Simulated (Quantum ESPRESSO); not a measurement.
# The crystal structure of InBi

InBi in the tetragonal space group P4/nmm, a = 4.851 Å and c = 4.830 Å. This is the relaxed structure, by LDA in Quantum ESPRESSO.

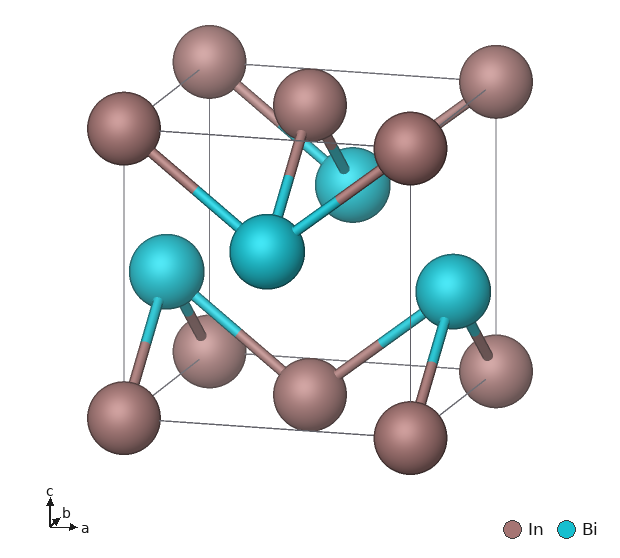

Thin lines mark the conventional cell.

Each In has four Bi neighbours, 3.07 Å away, at the corners of a tetrahedron. Around each Bi lie four In, 3.07 Å away.

With 2 formula units in a cell of 113.7 Å³ the density is 9.46 g/cm³.

Run time: 4.3 min on 8 MPI ranks of Arm Neoverse V2, shared host (Quantum ESPRESSO's pw.x, cell relaxation, LDA, InBi, 4 atoms, k-mesh 6×6×6, cutoff 952.4 eV).

[This study's Quantum ESPRESSO runs used version 7.5.]
